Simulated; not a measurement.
# MgVCl2O (model structure): convergence and level of theory in optics, part 2 of 2

Settings are changed, step by step, from a base run on MgVCl2O (model structure). The cell was made here by substitution or stacking, whether or not such a phase is known.

DFT, PBE+U, plane-wave PAW, default files, scalar-relativistic, independent-particle optical response without local fields.

So far. Step 4 (Functional PBEsol): The static polarisability goes from 1.16 to 1.19 Å, the least direct gap goes from 2.66 to 2.45 eV and the onset goes from 4.53 to 5.02 eV, at about the same cost. Step 5 (Functional r2SCAN): The static polarisability goes from 1.16 to 1.00 Å, the least direct gap goes from 2.66 to 3.76 eV and the onset goes from 4.53 to 5.53 eV, at 1.7 times the base run's time.

### Step 7. Settings drawn wide

The geometry of step 3 again, with the k-mesh changed.

A run with unusual but legal settings.

The input, input.yaml:

```yaml
crystal:
  lattice:
    - [4.3067857736, -0.0001586082, 0.0]
    - [0.0001454578, 3.9231054777, 0.0]
    - [0.0, 0.0, 18.28]
  atoms:
    - { symbol: V, position: [1.1068e-05, 0.500116762, 0.5], spin: 2.0 }
    - { symbol: Cl, position: [1.10639e-05, 0.000116466, 0.4102158601] }
    - { symbol: Cl, position: [1.10721e-05, 0.000117058, 0.5897841399] }
    - { symbol: Mg, position: [0.500011068, 0.000116762, 0.5] }
    - { symbol: O, position: [0.500011068, 0.500116762, 0.5] }
magnetization:
  spin_polarized: true
kpoints:
  mp_grid: { grid: [2, 2, 1] }
scf:
  occupations: { method: gaussian, width: 0.02 }
hamiltonian:
  xc: pbe
  pseudopotentials: { kind: paw }
  hubbard: [{ species: V, l: d, u_eff: 3.25 }]
output:
  optics:
    e_range: [0, 12]
    de: 0.05
    sigma: 0.1
    nscf_kmesh: { grid: [10, 10, 1] }
    bands: { spectra_wanted_up_to: 12 }
```

Run with:

```
$ dft run input.yaml --threads 4 --pin off --max-ram 8192MiB --backend cpu --events-out ev --progress --plain --runs-dir out
```

Numbers of over 12 decimals in the logs are rounded to 6 here.

Log:

```text
Warning: the atoms were moved onto the symmetric positions of the space group found under crystal.symmetry.tolerance 1.0e-5 (fractional; no operation is sought that the atoms, as they stand in a round, miss by more than twice it, and no atom is moved by as much as it), and the run uses the moved positions. Before a round's move an operation carried an atom to 2.32e-6 Å from where it should land, the largest such dist [...]
[...]
Crystal: 5 atoms, lattice volume = 308.858 Å³
Basis set: ecut = 420 eV, 6031 PW (Γ)
Bands: 28, of which v1, the nominal top of the filled ones, is band 22 counted from 1 (21 counted from 0)
Symmetry: 8 space group operations
[...]
k-points: 4
[...]
Starting moments: Σ|m| = 2 μB on 1 of 5 sites
[...]
SCF iter   1: F=—  HF=-7567.390946 eV  |F-HF|=—  |Δ(HF+E_count)|=         —  Δρ=3.28e-2 (↑3.28e-2 ↓2.71e-2)  dr2=9.84e0  dr2_m=6.92e-1  M=3.000 μB ∫|m|=3.183 μB  β_m=1.00  ethr=3.10e-3  ⟨swp⟩=10.6  Hψ=1187  notcnv=0
[...]
SCF iter  17: F=-7566.773254 eV  HF=-7566.773254 eV  |F-HF|=2.82e-11  |Δ(HF+E_count)|=  7.55e-11  Δρ=3.32e-8 (↑2.32e-8 ↓3.32e-8)  dr2=5.33e-12  dr2_m=9.70e-13  M=3.000 μB ∫|m|=3.130 μB  ethr=1.00e-12  ⟨swp⟩=10.6  Hψ=1008  notcnv=0
SCF 1 converged in 17 iterations: F = -7566.773254 eV  dr2 = 5.33e-12
[...]
NSCF: frozen V_eff on 36 k-points
output.optics: what the bands over the 67 summed would add to eps1, eps2 and the energy-loss function is held between a lower and an upper bound (9 Lanczos steps). eps1, eps2 and their loss function (loss_summed_bands) are given on every row as the summed bands alone make them. Along an axis, on a row where the two bounds hold the loss function to about 1 % of the greater of itself and 0.5 % of |1/eps|, its cell (loss_completed) is given, with the completed eps1 and eps2 that it is formed of (a cell that is left empty reads nan in the table and null in the record). The two bounds hold it so along every axis on all 241 rows up to 12.000 eV. [rest of the remark cut]
SCF converged after 17 iterations
Magnetization: 3.0000 μB (23.0000 up, 20.0000 down)
Absolute magnetization: 3.1297 μB (∫|ρ↑−ρ↓|, with the PAW one-centre terms)
[...]
Per-site moments (μB) at R_I (Å): [(2.244683, 0.888275), (-0.00546065, 1.055017), (-0.00546065, 1.055017), (0.00164874, 0.809141), (0.040221, 0.809141)]
Free energy (F): -7566.773254 eV
[...]
Internal energy: -7566.773254 eV  (E = F + TS)
E sigma→0 (E₀):  -7566.773254 eV
Fermi energy:    -0.403349 eV
[...]
--- Band table (eV; the first three rows and the last of 8) ---
  k-point 0 ↑: bands = [... 18 lower, -4.2398, -4.0742, -3.7795, -3.2666, -2.8742, 0.9151, 1.0773, 1.1399, ... 2 higher]
  k-point 1 ↑: bands = [... 18 lower, -4.9529, -3.6742, -3.4858, -3.4698, -3.0713, 0.9684, 1.1907, 3.1028, ... 2 higher]
  k-point 2 ↑: bands = [... 18 lower, -5.0894, -4.0981, -3.2219, -2.2669, -1.7218, 1.1529, 1.6311, 2.4525, ... 2 higher]
  k-point 3 ↓: bands = [... 18 lower, -4.6638, -4.1952, 2.2440, 2.3462, 2.4830, 3.1824, 3.5696, 3.6743, ... 2 higher]
Occupation matrices written to <dir>
```

The job ended after 56 s (4 threads of Intel Xeon Platinum 8488C (Sapphire Rapids), shared host; peak memory 2.3 GiB; 3.6 min of CPU time).

Reading the cycles: dr2 is the Hartree energy of the density residual (eV), the measure of convergence; HF is the Harris–Foulkes estimate of the energy, which meets the free energy F at convergence.

The run finished with changed settings (kpoints.mp_grid.grid = [2, 2, 1]); it serves as a test.

The static polarisability goes from 1.16 to 1.17 Å, the least direct gap goes from 2.66 to 2.62 eV and the onset goes from 4.53 to 4.55 eV, at about the same cost.

The absorbance of the free sheet, E ∥ x has structure finer than the step of the table below, so its rows give means over 0.5 eV, whole bins alone (the curve runs from 0 to 12 eV). Peaks (eV: height): sound run 6.95: 10.1, 9.10: 12.7, 9.85: 10.2, 11.40: 13.7; this run 6.90: 10.3, 9.05: 13.0, 9.85: 10.1, 11.35: 13.7.

The runs together, line E ∥ x. Absorbance of the free sheet, E ∥ x against photon energy; means over each step:

| photon energy (eV) | sound run (%) | this run (%) |
| --- | --- | --- |
| 2.0 | 0 | 0 |
| 2.5 | 0.00897 | 0.0120 |
| 3.0 | 0.0192 | 0.0170 |
| 3.5 | 0.00232 | 0.00197 |
| 4.0 | 0.00835 | 0.00563 |
| 4.5 | 0.355 | 0.364 |
| 5.0 | 0.445 | 0.507 |
| 5.5 | 3.24 | 3.29 |
| 6.0 | 5.36 | 5.54 |
| 6.5 | 7.25 | 7.44 |
| 7.0 | 8.45 | 8.22 |
| 7.5 | 5.38 | 5.35 |
| 8.0 | 6.13 | 6.09 |
| 8.5 | 8.09 | 8.19 |
| 9.0 | 12.1 | 12.1 |
| 9.5 | 8.89 | 8.90 |
| 10.0 | 9.22 | 9.19 |
| 10.5 | 8.77 | 8.83 |
| 11.0 | 10.2 | 10.3 |
| 11.5 | 12.1 | 12.1 |

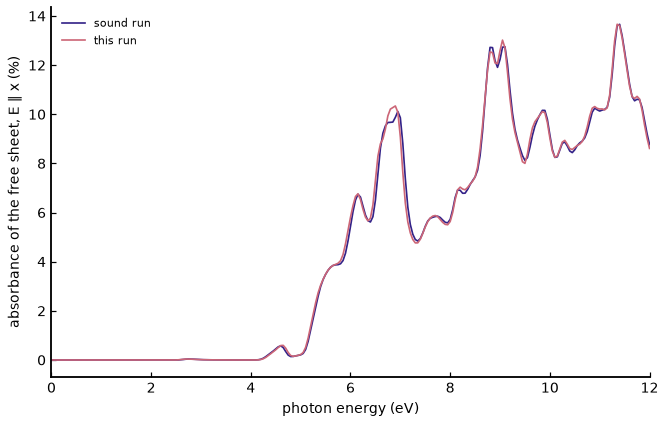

Absorbance of the free sheet, E ∥ x, plotted against photon energy.

### Step 8. Functional LDA

The cell stays as it is, so only the potential changes with the functional.

This step: DFT, LDA+U, plane-wave PAW, default files, scalar-relativistic, independent-particle optical response without local fields.

input.yaml, as its differences from that of step 7:

```diff
@@ -14,3 +14,3 @@
 kpoints:
-  mp_grid: { grid: [2, 2, 1] }
+  mp_grid: { grid: [6, 7, 1] }
 scf:
@@ -18,3 +18,3 @@
 hamiltonian:
-  xc: pbe
+  xc: lda
   pseudopotentials: { kind: paw }
```

Log:

```text
[...]
Crystal: 5 atoms, lattice volume = 308.858 Å³
Basis set: ecut = 420 eV, 6031 PW (Γ)
Bands: 28, of which v1, the nominal top of the filled ones, is band 22 counted from 1 (21 counted from 0)
[...]
k-points: 16 of 42
[...]
SCF 1 converged in 18 iterations: F = -7408.972007 eV  dr2 = 5.67e-13
[...]
SCF converged after 18 iterations
Magnetization: 3.0000 μB (23.0000 up, 20.0000 down)
[...]
Free energy (F): -7408.972007 eV
[...]
Fermi energy:    -0.772220 eV
[...]
(head of the table of spectra)
# eps_inf(xx yy zz) = 1.844136 1.874814 1.757129
# eps_inf_bands = all
# eps_inf_summed_bands(xx yy zz) = 1.810168 1.843094 1.722092
# eps_inf_completed(xx yy zz) = 1.844136 1.874814 1.757129
# k_sum = mesh_cells
# eps2_relative_error = 0.0008
# eps_inf_relative_error = 0.0046
# f_sum_n_eff(xx yy zz) = 21.109970 21.303485 20.539063 of n_electrons = 43.000000
# f_sum_n_eff_momentum_only(xx yy zz) = 22.333035 22.752151 22.024232
# n_bands = 67
# n_bands_set_by = photon_energy
# valid_up_to_ev = 16.162042
# evaluated_top_ev = 93.100000
# all_electron_strengths = true
# band_completion = completed
# lanczos_steps = 9
# wanted_up_to_ev = 12.000000
# change_inside_cells = 0.0007 (estimated)
```

Elapsed: 60 s, on 4 threads; peak memory 2.4 GiB.

Numbers from this step:

| Property | Result |
| --- | --- |
| absolute magnetization | 3.121 μB |
| site moments | 2.231, -0.004432, -0.004432, 0.002831, 0.03323 μB |
| static polarisability along x | 1.228 Å |
| onset (0.5 % absorbance, or the direct gap if higher) | 4.909 eV |
| strongest absorbance peak | 8.554 eV |
| peak absorbance | 13.42 % |
| least direct gap on the mesh | 2.212 eV |
| bands summed | 67 |
| spectra valid up to | 16.16 eV |
| program's estimate of the k-sum error in Im epsilon | 0.08 % |
| electrons in the f-sum | 21.11 |

The absorbance of the free sheet, E ∥ x has structure finer than the step of the table below, so its rows give means over 0.5 eV, whole bins alone (the curve runs from 0 to 12 eV). Peaks (eV: height): base run 6.95: 10.1, 9.10: 12.7, 9.85: 10.2, 11.40: 13.7; functional LDA 6.45: 9.81, 8.55: 13.4, 11.20: 12.8.

The runs together, line E ∥ x. The absorbance of the free sheet, E ∥ x by photon energy; means over each step:

| photon energy (eV) | base run (%) | functional LDA (%) |
| --- | --- | --- |
| 1.5 | 0 | 0 |
| 2.0 | 0 | 0.00546 |
| 2.5 | 0.00897 | 0.0236 |
| 3.0 | 0.0192 | 0.00231 |
| 3.5 | 0.00232 | 0.00527 |
| 4.0 | 0.00835 | 0.246 |
| 4.5 | 0.355 | 0.155 |
| 5.0 | 0.445 | 1.51 |
| 5.5 | 3.24 | 4.40 |
| 6.0 | 5.36 | 6.44 |
| 6.5 | 7.25 | 8.81 |
| 7.0 | 8.45 | 5.89 |
| 7.5 | 5.38 | 6.03 |
| 8.0 | 6.13 | 6.49 |
| 8.5 | 8.09 | 10.7 |
| 9.0 | 12.1 | 11.3 |
| 9.5 | 8.89 | 8.88 |
| 10.0 | 9.22 | 8.68 |
| 10.5 | 8.77 | 8.67 |
| 11.0 | 10.2 | 11.2 |
| 11.5 | 12.1 | 11.2 |

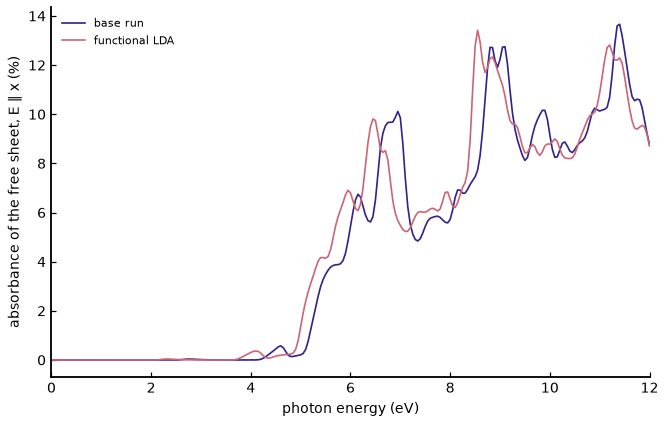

Absorbance of the free sheet, E ∥ x, plotted against photon energy.

The static polarisability goes from 1.16 to 1.23 Å, the least direct gap goes from 2.66 to 2.21 eV and the onset goes from 4.53 to 4.91 eV, at about the same cost.

### Step 9. Cost and result

Missteps, static runs and runs along another axis are left out of this table.

Times are for 4 threads of Intel Xeon Platinum 8488C (Sapphire Rapids), shared host. Results by setting:

| no. | run | static polarisability along x (Å) | least direct gap on the mesh (eV) | onset (0.5 % absorbance, or the direct gap if higher) (eV) | time | memory (GiB) |
| --- | --- | --- | --- | --- | --- | --- |
| 1 | spectrum | 1.161 | 2.659 | 4.529 | 68 s | 2.4 |
| 2 | functional PBEsol | 1.190 | 2.449 | 5.024 | 60 s | 2.4 |
| 3 | functional r2SCAN | 1.001 | 3.762 | 5.533 | 1.9 min | 3.1 |
| 4 | functional LDA | 1.228 | 2.212 | 4.909 | 60 s | 2.4 |

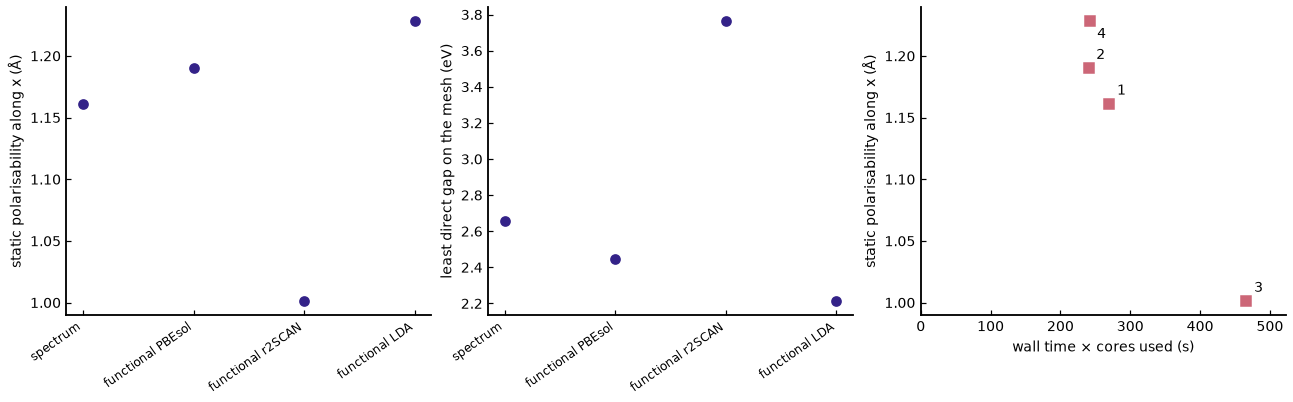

The series as plots; the last panel sets the first result against cost, with the runs numbered as in the table.

### Step 10. Summary of results

| Quantity | Value |
| --- | --- |
| static polarisability along x | 1.16 Å |
| onset (0.5 % absorbance, or the direct gap if higher) | 4.53 eV |
| strongest absorbance peak | 11.4 eV |
| peak absorbance | 13.7 % |

The static polarisability, missteps apart, moves most in “functional r2SCAN” (-14 %), “functional LDA” (+6 %) and “functional PBEsol” (+2 %). The absorbance passes 0.5 % only at 4.53 eV, 1.87 eV above the least direct gap: the lowest transitions are weak or forbidden for this polarisation, or few states take part. Across the runs of step 9 the static polarisability along x runs from 1.00 Å (functional r2SCAN) to 1.23 Å (functional LDA), while the wall time spans a factor of 1.9. Excitons and phonon-assisted transitions are missing, and so are local fields. In the base run ε includes the program's bounded estimate of what the bands above those summed add. The magnetic state comes from one start and need not be the lowest. In the base run the cell is 18.3 Å high, and the in-plane polarisability is (ε − 1) times that height over 4π; a run in another cell uses its own height.

[Logs are printed without paths, hosts, clocks, repeated set-up lines and the standing remarks that a program may print on its own settings, such as how far it seeks lower states.]

[Hosts, paths, dates, database ids (printed as entryN), source tags and the programs' standing remarks are cut or masked in the printed files.]
